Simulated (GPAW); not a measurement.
# A GW chain in GPAW: WO3 (P4/nmm)

Aim: the G0W0 gap of WO3 (P4/nmm) on LDA, step by step.

Method: LDA and many-body steps on it, plane waves, in GPAW 26.7.0.

The database entry behind the starting cell lists a temperature of 1200 K, so it need not match the best structure at ambient conditions.

### Step 1. Set-up

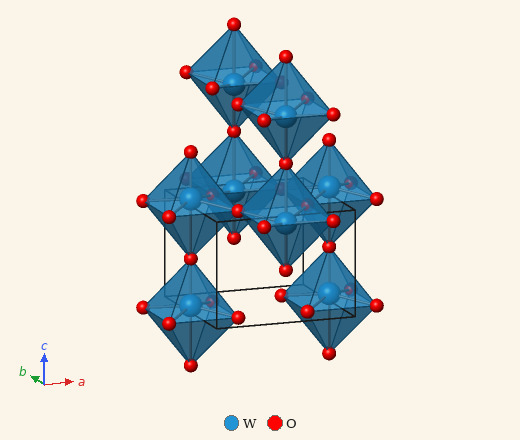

The starting structure, seen slightly off an axis (tungsten blue, oxygen red). 1×1×2 cells are drawn. Some periodic images of atoms are drawn too.

The cell and positions come from the Crystallography Open Database and are kept as given unless a step says otherwise. Spin-orbit coupling is left out unless a step names it.

### Step 2. Ground state

This step: GPAW 26.7.0; DFT, LDA, plane waves, PAW.

The ground-state density comes first.

File run.py:

```python
import json
import numpy as np
from gpaw.mpi import world
from ase import Atoms
from gpaw import GPAW, PW, FermiDirac

atoms = Atoms(['W', 'W', 'O', 'O', 'O', 'O', 'O', 'O'],
    cell=[[5.3031000000, 0.0000000000, 0.0000000000],
      [0.0000000000, 5.3031000000, 0.0000000000],
      [0.0000000000, 0.0000000000, 3.9348000000]],
    scaled_positions=[[0.5000000000, 0.0000000000, 0.9336000000],
      [0.0000000000, 0.5000000000, 0.0664000000],
      [0.2500000000, 0.7500000000, 0.0000000000],
      [0.7500000000, 0.7500000000, 0.0000000000],
      [0.7500000000, 0.2500000000, 0.0000000000],
      [0.2500000000, 0.2500000000, 0.0000000000],
      [0.5000000000, 0.0000000000, 0.4940000000],
      [0.0000000000, 0.5000000000, 0.5060000000]],
    pbc=(True, True, True))
calc = GPAW(mode=PW(600),
    xc='LDA',
    kpts={'size': (4, 4, 6), 'gamma': True},
    occupations=FermiDirac(0.001),
    nbands=-10,
    convergence={'density': 1e-6, 'bands': -3},
    maxiter=100,
    txt='gs.txt')
atoms.calc = calc
res = {'energy': atoms.get_potential_energy()}
kpts = calc.get_ibz_k_points()
res['kpts'] = kpts
res['eigenvalues'] = [calc.get_eigenvalues(kpt=k) for k in range(len(kpts))]
res['n_electrons'] = calc.get_number_of_electrons()
calc.write('gs.gpw')

if world.rank == 0:
    with open('result.json', 'w') as f:
        json.dump(res, f, default=lambda x: x.tolist())
```

The run is started by

```
$ mpirun -n 4 gpaw python run.py
```

Numbers of over 12 decimals in the logs are rounded to 6 here.

Output:

```text
__  _  _
 | _ |_)|_||  |
 |__||  | ||/\| - 26.7.0

Input parameters:
  mode=PW(ecut=600.0),
  convergence={'density': 1e-06, 'bands': -3},
  kpts=MonkhorstPack(size=(4, 4, 6), gamma=True),
  maxiter=100,
  nbands=-10,
  occupations=Occupations(name='fermi-dirac', width=0.001, fixmagmom=False),
  xc=XC(name='LDA')
  [... matrices ...]
Diagonalizing LCAO Hamiltonian
Converting LCAO to pw mode
    .------------.
   /|            |
  / |            |
 *  |   W        |
 | O|            |
 |  .------------.
 | W  O O    O  /
 |/  O     O   /
 *------------*

Atoms  # Å, Bohr magnetons
|   | symbol |        x |        y |        z |    initial magnetic moments |
| 0 |      W | 2.651550 | 0.000000 | 3.673529 | ( 0.0000,  0.0000,  0.0000) |
| 1 |      W | 0.000000 | 2.651550 | 0.261271 | ( 0.0000,  0.0000,  0.0000) |
| 2 |      O | 1.325775 | 3.977325 | 0.000000 | ( 0.0000,  0.0000,  0.0000) |
| 3 |      O | 3.977325 | 3.977325 | 0.000000 | ( 0.0000,  0.0000,  0.0000) |
| 4 |      O | 3.977325 | 1.325775 | 0.000000 | ( 0.0000,  0.0000,  0.0000) |
| 5 |      O | 1.325775 | 1.325775 | 0.000000 | ( 0.0000,  0.0000,  0.0000) |
| 6 |      O | 2.651550 | 0.000000 | 1.943791 | ( 0.0000,  0.0000,  0.0000) |
| 7 |      O | 0.000000 | 2.651550 | 1.991009 | ( 0.0000,  0.0000,  0.0000) |

Unit cell  # Å
| periodic |        x |        y |        z |  lengths |    angles |
|      yes | 5.303100 | 0.000000 | 0.000000 | 5.303100 | 90.000000 |
|      yes | 0.000000 | 5.303100 | 0.000000 | 5.303100 | 90.000000 |
|      yes | 0.000000 | 0.000000 | 3.934800 | 3.934800 | 90.000000 |

Number of symmetries: 8
Symmetry operations  # r_c * U_cc + t_c -> r_c
|   | kind |            matrix            |
| 0 |  E   |  1, 0, 0,  0, 1, 0,  0, 0, 1 |
| 1 |  σ   |  1, 0, 0,  0,-1, 0,  0, 0, 1 |
| 2 |  C2  |  0, 1, 0,  1, 0, 0,  0, 0,-1 |
| 3 |  S4  |  0, 1, 0, -1, 0, 0,  0, 0,-1 |
| 4 |  S4  |  0,-1, 0,  1, 0, 0,  0, 0,-1 |
| 5 |  C2  |  0,-1, 0, -1, 0, 0,  0, 0,-1 |
| 6 |  σ   | -1, 0, 0,  0, 1, 0,  0, 0, 1 |
| 7 |  C2  | -1, 0, 0,  0,-1, 0,  0, 0, 1 |

BZ-sampling:
  Number of BZ points: 96
  Number of IBZ points: 24

  Monkhorst-Pack size: [4, 4, 6]
  Monkhorst-Pack shift: [0.125, 0.125, 0.083333]

K-points  # in reciprocal-cell coordinates
|     |                                coordinates |     weight |
|   0 | (  0.00000000,   0.00000000,   0.00000000) | 0.01041667 |
|   1 | (  0.00000000,   0.00000000,   0.16666667) | 0.02083333 |
|   2 | (  0.00000000,   0.00000000,   0.33333333) | 0.02083333 |
|   3 | (  0.00000000,   0.00000000,   0.50000000) | 0.01041667 |
|   4 | (  0.25000000,   0.00000000,   0.00000000) | 0.04166667 |
|   5 | (  0.25000000,   0.00000000,   0.16666667) | 0.08333333 |
|   6 | (  0.25000000,   0.00000000,   0.33333333) | 0.08333333 |
|   7 | (  0.25000000,   0.00000000,   0.50000000) | 0.04166667 |
|   8 | (  0.25000000,   0.25000000,   0.00000000) | 0.04166667 |
|   9 | (  0.25000000,   0.25000000,   0.16666667) | 0.08333333 |
| ... |                                            |            |
|  23 | (  0.50000000,   0.50000000,   0.50000000) | 0.01041667 |

Plane wave coefficients: 3712
Cutoff: 600.0 eV

Spin-components: 1 (collinear spins)
Bands:           42
Projectors:      42
Spin-degeneracy: 2
Datatype:        complex128

  Storage: CPU
  Wave functions: 59_270_400 bytes (14_817_600 per core)
  Projectors: 39_513_600 bytes (9_878_400 per core)
  [... matrices ...]
Parallelization:
  kpt:    4
  domain: 1
  band:   1

Density:
  Valence electrons: 64.0
  Components: 1
  Grid points: [30 30 24]
  Charge: 0.0  # |e|

Potential:
  Grid points: [30 30 24]

species:
  W:
    name:    Tungsten
    Z:       74.0
    valence: 14
    core:    60
    charge:  0.0  # [|e|]
    compensation charges:
      type: gauss
      rc: 0.40  # [Å]
      lmax: 2
    cutoffs:
      filter: 2.36  # [Å]
      core: 3.02  # [Å]
    projectors
    | kind |    occ | energy [eV] | rcut [Å] |
    |   5s |  2.000 |     -79.053 |    1.344 |
    |   6s |  2.000 |      -5.886 |    1.344 |
    |   5p |  6.000 |     -43.417 |    1.355 |
    |   6p |  0.000 |      -1.469 |    1.355 |
    |   5d |  4.000 |      -4.693 |    1.228 |
    |    d |        |      22.518 |    1.228 |

    Using partial waves for W as LCAO basis

  O:
    name:    Oxygen
    Z:       8.0
    valence: 6
    core:    2
    charge:  0.0  # [|e|]
    compensation charges:
      type: gauss
      rc: 0.21  # [Å]
      lmax: 2
    cutoffs:
      filter: 1.17  # [Å]
      core: 0.83  # [Å]
    projectors
    | kind |    occ | energy [eV] | rcut [Å] |
    |   2s |  2.000 |     -23.752 |    0.688 |
    |   2p |  4.000 |      -9.195 |    0.598 |
    |    s |        |       3.459 |    0.688 |
    |    p |        |      18.016 |    0.598 |
    |    d |        |       0.000 |    0.619 |

    Using partial waves for O as LCAO basis

Reference energy: -889199.660838  # eV

eigensolver:
  PPCG
  Converge bands: -3
  niter=2

density mixing:
  MSR1-Mixer
  Pratt-step length: 0.05
  Maximum mixing coefficient: 0.75
  Old densities: 10
  SVD Regularization: 0.005
  Good broyden scale: 1.0
  Trust region scale: 1.0
  Backstep threshold: 4.0
  History deletion threshold: 6.0
  Fourier metric: weight=20.0, sigma=0.015

occupation numbers:
  Fermi-Dirac:
    width: 0.0010  # eV

poisson solver:
  ecut: 4800.0  # eV

xc functional:
  name: None

Initialization done in: 1.594 s

convergence criteria:
- Maximum integral of absolute [dens]ity change: 1e-06 electrons / valence electron
- Maximum [total energy] change in last 3 cyles: 0.0005 eV / valence electron
- Maximum integral of absolute [eigenst]ate change: 4e-08 eV^2 / valence electron
maximum number of iterations: 100

SCF iterations
|iter     |     time |      energy | eigst |  dens |
|iter:   1|  |  -90.960968 | +0.38 |       |
|iter:   2|  |  -87.185704 | -0.81 | -0.77 |
|iter:   3|  |  -78.964832 | +0.14 | -0.84 |
|iter:   4|  |  -78.807151 | -1.50 | -1.52 |
|iter:   5|  |  -78.760333 | -1.97 | -1.74 |
|iter:   6|  |  -78.755918 | -2.69 | -2.44 |
|iter:   7|  |  -78.755206c| -3.26 | -2.91 |
|iter:   8|  |  -78.755176c| -3.66 | -3.23 |
|iter:   9|  |  -78.755176c| -3.98 | -3.91 |
|iter:  10|  |  -78.755176c| -4.26 | -4.37 |
|iter:  11|  |  -78.755176c| -4.51 | -5.13 |
|iter:  12|  |  -78.755176c| -4.70 | -5.77 |
|iter:  13|  |  -78.755176c| -4.88 | -6.47c|
|iter:  14|  |  -78.755176c| -5.03 | -7.27c|
|iter:  15|  |  -78.755176c| -5.24 | -8.06c|
|iter:  16|  |  -78.755176c| -5.43 | -8.63c|
|iter:  17|  |  -78.755176c| -5.64 | -9.06c|
|iter:  18|  |  -78.755176c| -5.79 | -9.46c|
|iter:  19|  |  -78.755176c| -5.97 | -9.60c|
|iter:  20|  |  -78.755176c| -6.12 |-10.05c|
|iter:  21|  |  -78.755176c| -6.31 |-10.06c|
|iter:  22|  |  -78.755176c| -6.47 |-10.24c|
|iter:  23|  |  -78.755176c| -6.63 |-10.41c|
|iter:  24|  |  -78.755176c| -6.73 |-10.65c|
|iter:  25|  |  -78.755176c| -6.90 |-10.44c|
|iter:  26|  |  -78.755176c| -7.09 |-10.67c|
|iter:  27|  |  -78.755176c| -7.23 |-10.49c|
|iter:  28|  |  -78.755176c| -7.39 |-10.73c|
|iter:  29|  |  -78.755176c| -7.51c|-10.58c|

Converged in 29 steps
SCF loop duration: 31.612 s (1.090 s/step)
Energy contributions relative to reference atoms: (reference = -889199.660838)
  [... matrices ...]
Energy contributions:
  Kinetic:          53.055499
  Coulomb:         -68.175225
  Zero:              0.776769
  External:          0.000000
  Xc:              -64.412219
  Entropy:          -0.000000
  Spinorbit:         0.000000
  ----------------------------
  Free energy:     -78.755176
  Extrapolated:    -78.755176

dipole moment: (-34.900073, -34.900073, -44.030353)  # |e|*Ang

Fermi level: 2.961
Eigenvalues  # (at kpt = [0.000, 0.000, 0.000])
| band index |      eig [eV] | occ [0-2] |
|          0 |       -71.646 |     2.000 |
|        ... |               |           |
|         24 |         0.209 |     2.000 |
|         25 |         1.205 |     2.000 |
|         26 |         1.205 |     2.000 |
|         27 |         1.281 |     2.000 |
|         28 |         1.640 |     2.000 |
|         29 |         1.712 |     2.000 |
|         30 |         1.712 |     2.000 |
|         31 |         2.892 |     2.000 |
|         32 |         3.386 |     0.000 |
[...]
|         36 |         7.862 |     0.000 |
|         37 |         7.862 |     0.000 |
|         38 |         8.291 |     0.000 |
|         39 |         8.482 |     0.000 |
|        ... |               |           |
|         41 |         9.693 |     0.000 |

Gap: 0.483 eV
Transition (v -> c):
  (s=0, k=3, n=31, [0.00, 0.00, 0.50]) -> (s=0, k=0, n=32, [0.00, 0.00, 0.00])
Direct/indirect transitions are different
Direct gap: 0.495 eV
Transition at: (s=0, k=0, n=31, [0.00, 0.00, 0.00])
# Writing to gs.gpw (mode='')
  [... matrices ...]
```

Run time: 35 s. Hardware: 4 MPI ranks of Arm Neoverse V2, shared host; peak memory 0.89 GiB.

This step gave:

| Quantity | Value |
| --- | --- |
| total energy | -78.7552 eV |
| gap | 0.4828 eV |
| k of the valence top | 0, 0, 0.5 |
| k of the conduction bottom | 0, 0, 0 |
| least direct gap | 0.4948 eV |

The gap is indirect, with the least direct gap 0.012 eV higher.

### Step 3. Empty states on the mesh, 2×2×4 mesh, 382 bands

The sums over transitions need many empty states on a uniform mesh; this step solves for them.

File run.py:

```python
import json
import numpy as np
from gpaw.mpi import world
from gpaw import GPAW

calc = GPAW('gs.gpw').fixed_density(kpts={'size': (2, 2, 4), 'gamma': True},
    parallel={'domain': 1, 'band': 1},
    txt='nscf.txt')
calc.diagonalize_full_hamiltonian(nbands=382)
calc.write('full.gpw', mode='all')
res = {}
kpts = calc.get_ibz_k_points()
res['kpts'] = kpts
res['eigenvalues'] = [calc.get_eigenvalues(kpt=k) for k in range(len(kpts))]
res['n_electrons'] = calc.get_number_of_electrons()

if world.rank == 0:
    with open('result.json', 'w') as f:
        json.dump(res, f, default=lambda x: x.tolist())
```

The run is started by

```
$ mpirun -n 4 gpaw python run.py
```

Output:

```text
Diagonalizing LCAO Hamiltonian
Converting LCAO to pw mode
convergence criteria:
- Maximum integral of absolute [eigenst]ate change: 4e-08 eV^2 / valence electron
maximum number of iterations: 100

SCF iterations
|iter     |     time |      energy | eigst |  dens |
|iter:   1|  |             | +0.46 |       |
|iter:   2|  |             | -0.90 |       |
|iter:   3|  |             | -1.80 |       |
[...]
|iter:  21|  |             | -7.01 |       |
|iter:  22|  |             | -7.17 |       |
|iter:  23|  |             | -7.74c|       |
SCF steps: 23
  __  _  _
 | _ |_)|_||  |
 |__||  | ||/\| - 26.7.0

Input parameters:
  mode=PW(ecut=600.0),
  convergence={'density': 1e-06, 'bands': -3},
  gpts=array([30, 30, 24]),
  kpts=MonkhorstPack(size=(2, 2, 4), gamma=True),
  maxiter=100,
  nbands=42,
  occupations=Occupations(name='fermi-dirac', width=0.001, fixmagmom=False),
  parallel={'domain': 1, 'band': 1},
  xc=XC(name='LDA')
Matrix size: 3704x3704
# Writing to full.gpw (mode='all')
  [... matrices ...]

timing:  # [seconds]
  Total: 108.632  # ━━━━━━━━━━━━━━━━━━━━━━━━━━━━━━━━━━━━━━━━━━━━━━━━━━━━━━━━━
```

It took 2 min on 4 MPI ranks; peak memory 5.2 GiB; 8.1 min of CPU time.

Numbers from this step:

- gap: 0.4828 eV
- k of the valence top: 0, 0, 0.5
- k of the conduction bottom: 0, 0, 0
- least direct gap: 0.4948 eV
- k points computed: 9
- lowest point of the top converged band, above the valence top: 118.1640 eV

On this mesh the gap is 0.483 eV.

### Step 4. Screening and self-energy, 2×2×4 mesh, 173 bands, screening to 78 eV

G0W0 replaces the xc potential by the self-energy, built once from these orbitals. Only a window of levels is corrected, while the sums run over the empty bands that the input names.

This step: G0W0 on LDA, plane waves, PAW.

File run.py:

```python
import json
import numpy as np
from gpaw.mpi import world
from gpaw.response.g0w0 import G0W0

gw = G0W0('full.gpw',
    filename='gw',
    kpts=[0, 2],
    bands=(30, 34),
    ecut=78,
    nbands=173,
    integrate_gamma='WS',
    ppa=True)
gw.calculate()
res = {mode: {k: v for k, v in r.items() if k != 'sigma_eskwn'}
       for mode, r in gw.all_results.items()}

if world.rank == 0:
    with open('result.json', 'w') as f:
        json.dump(res, f, default=lambda x: x.tolist())
```

The run is started by

```
$ mpirun -n 4 gpaw python run.py
```

Output:

```text
Using integrator: PointIntegrator
FrequencyGridDescriptor(from 0.000+0.000j to 0.000+27.211j eV, 2 points)
Nonperiodic BCs:  [False False False]
Using integrator: PointIntegrator
FrequencyGridDescriptor(from 0.000+0.000j to 0.000+27.211j eV, 2 points)
Nonperiodic BCs:  [False False False]
  ___  _ _ _
 |   || | | |
 | | || | | |
 |__ ||_____|
 |___|

BZ k-points: Symmetries present (total): 8

  [... matrices ...]
16 k-points: 2 x 2 x 4 Monkhorst-Pack grid + [1/4,1/4,1/8]
9 k-points in the irreducible part of the Brillouin zone
       k-points in crystal coordinates                weights
   0:     0.00000000    0.00000000    0.00000000          1/16
   1:     0.00000000    0.00000000    0.25000000          2/16
   2:     0.00000000    0.00000000    0.50000000          1/16
   3:     0.50000000    0.00000000    0.00000000          2/16
   4:     0.50000000    0.00000000    0.25000000          4/16
   5:     0.50000000    0.00000000    0.50000000          2/16
   6:     0.50000000    0.50000000    0.00000000          1/16
   7:     0.50000000    0.50000000    0.25000000          2/16
   8:     0.50000000    0.50000000    0.50000000          1/16

Distributing spins, k-points and bands (1 x 2 x 4) over 4 processes
Number of blocks: 1

Quasi particle states:
k-points (IBZ indices): [0, 2]
Band range: (30, 34)
  [... matrices ...]
Computational parameters:
Plane wave cut-off: 78 eV
Number of bands: 173
Coulomb cutoff: None
Broadening: 0.1 eV

fxc modes: GW
Kernel: RPA
Using Godby-Needs plasmon-pole approximation:
  Fitting energy: i*E0, E0 = 1.000 Hartree
Summing all q:

Calculating screened Coulomb potential
No Coulomb truncation
FrequencyGridDescriptor(from 0.000+0.000j to 0.000+27.211j eV, 2 points)
Removing empty qpoint cache files...

Calculating chi0 body with:
    Ground state adapter containing:
    Number of spins: 1
    Number of kpoints: 16
    Number of irreducible kpoints: 9
    Number of completely occupied states: 32
    Number of partially occupied states: 32
    Occupied states memory: 10.546875 M / cpu

    Linear response parametrization:
    q_c: [0.0, 0.0, 0.0]
    Number of frequency points: 2
    Planewave cutoff: 78.0
    Number of bands: 173
    Number of planewaves: 161
    Broadening (eta): 1e-06
    comm.size: 4
    kncomm.size: 4
    blockcomm.size: 1

    Memory estimate of potentially large arrays:
        chi0_wGG: 0.791046 M / cpu
Integrating chi0 body.

Symmetries of q_c:
    Direct symmetries (Uq -> q): 8
    Indirect symmetries (TUq -> q): 8
In total 16 allowed symmetries.

  [... matrices ...]
9 groups of equivalent kpoints. 43.75% reduction.

Integral kind: response function
Integrating chi0 head and wings.

Symmetries of q_c:
    Direct symmetries (Uq -> q): 8
    Indirect symmetries (TUq -> q): 8
In total 16 allowed symmetries.

  [... matrices ...]
9 groups of equivalent kpoints. 43.75% reduction.

Integral kind: response function wings

Calculating chi0 body with:
    Ground state adapter containing:
    Number of spins: 1
    Number of kpoints: 16
    Number of irreducible kpoints: 9
    Number of completely occupied states: 32
    Number of partially occupied states: 32
    Occupied states memory: 10.546875 M / cpu

    Linear response parametrization:
[... the further q-points ...]

Results:
f:      Occupation numbers
eps:     KS-eigenvalues [eV]
vxc:     KS vxc [eV]
exx:     Exact exchange [eV]
sigma:   Self-energies [eV]
dsigma:  Self-energy derivatives
Z:       Renormalization factors
qp:      QP-energies [eV]

k-point 0 (0): (0.000, 0.000, 0.000)                GW
band       f     eps     vxc     exx   sigma  dsigma       Z      qp
                                                                   GW
  30   1.000   1.712 -21.137 -26.019   5.005  -0.321   0.757   1.805
  31   1.000   2.892 -21.675 -26.626   5.178  -0.324   0.755   3.063
  32   0.000   3.386 -20.522 -14.987  -3.680  -0.229   0.814   4.896
  33   0.000   4.409 -20.579 -15.528  -3.182  -0.238   0.808   5.919

k-point 1 (2): (0.000, 0.000, 0.500)                GW
band       f     eps     vxc     exx   sigma  dsigma       Z      qp
                                                                   GW
  30   1.000   2.531 -21.526 -26.208   4.918  -0.326   0.754   2.709
  31   1.000   2.904 -21.690 -26.643   5.180  -0.324   0.755   3.075
  32   0.000   3.400 -20.498 -14.952  -3.692  -0.229   0.814   4.909
  33   0.000   6.751 -23.043 -17.274  -3.471  -0.278   0.782   8.548
```

Elapsed: 51 s, on 4 MPI ranks; peak memory 1.6 GiB; 3.4 min of CPU time.

This step gave:

- G0W0 gap on the points computed: 1.821 eV
- least direct G0W0 gap on the computed points: 1.833 eV
- Z at the valence top: 0.7551
- Z at the conduction bottom: 0.8137
- starting gap on the mesh: 0.4828 eV
- k of the valence top: 0, 0, 0.5
- k of the conduction bottom: 0, 0, 0

The gap on the mesh goes from 0.48 eV to 1.82 eV, a correction of +1.34 eV.

Limits: finite bands, cutoff and mesh; no spin-orbit coupling; coarse k mesh. v1 is the top filled band, c1 the lowest empty one. Levels before and after the correction, in eV, zero at the valence-band top of each column:

```
           conduction bottom  valence top
Kohn-Sham               0.48         0.00
     G0W0               1.82         0.00
```

```
                  level  energy (eV)
Kohn-Sham          Γ v2       -1.192
Kohn-Sham          Γ v1       -0.012
Kohn-Sham          Γ c1        0.483
Kohn-Sham          Γ c2        1.506
Kohn-Sham  (0 0 0.5) v2       -0.372
Kohn-Sham  (0 0 0.5) v1        0.000
Kohn-Sham  (0 0 0.5) c1        0.496
Kohn-Sham  (0 0 0.5) c2        3.847
     G0W0          Γ v2       -1.270
     G0W0          Γ v1       -0.012
     G0W0          Γ c1        1.821
     G0W0          Γ c2        2.845
     G0W0  (0 0 0.5) v2       -0.366
     G0W0  (0 0 0.5) v1        0.000
     G0W0  (0 0 0.5) c1        1.834
     G0W0  (0 0 0.5) c2        5.473
```

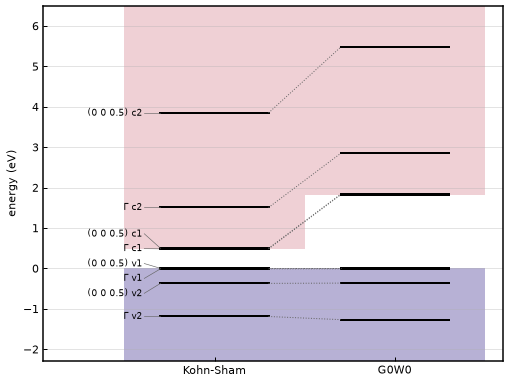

Levels before and after the correction. Shaded: valence and conduction bands.

### Step 5. Where the time went

Times are wall times on 4 MPI ranks of Arm Neoverse V2, shared host, good to a factor of about two.

```
                     step   time  share  memory (GiB)
             ground state   35 s   17 %          0.89
 empty states on the mesh  2 min   59 %           5.2
screening and self-energy   51 s   25 %           1.6
```

### Step 6. Outcome

```yaml
lda_gap: 0.48 eV, indirect (only 12 meV under the direct gap)
g0w0_gap_on_the_mesh: 1.82 eV
gw_settings: 2×2×4 mesh, 173 bands, screening to 78 eV, Godby-Needs plasmon pole
known_limits: not at the basis limit; no spin-orbit coupling; coarse k mesh
```

G0W0 moves the gap on the mesh from 0.48 eV to 1.82 eV (+1.34 eV), with Z of 0.76 and 0.81 at the edges. Only 2 of the mesh's irreducible points were corrected, so a valley elsewhere could overtake. The dearest step here is «empty states on the mesh». Bands and cutoff are finite, so the gap is not at the basis limit. The miss can reach some tenths of an eV and take either sign; the mesh is an error of its own. These stock PAW sets were not made for GW; the filled d or f shell of W lies in the frozen core, which bears on start and correction. In the G0W0 run levels were corrected at 2 k points alone, so a gap called «on the mesh» is the least over those, and an edge elsewhere would be missed. The 2×2×4 mesh is coarse for this cell, which bears on the long-range parts of exchange and screening. The many-body steps are scalar-relativistic: spin-orbit coupling is not in them.

[Paths, hosts, dates, memory and timing lines, banners, echoed tables and standing remarks are left out of the program output.]

[Logs are printed without paths, hosts, clocks, repeated set-up lines and the standing remarks that a program may print on its own settings, such as how far it seeks lower states.]

[Runs of the session that timed out or met a known fault of the program may be left out.]

[Hosts, paths, dates, database ids (printed as entryN), source tags and the programs' standing remarks are cut or masked in the printed files.]
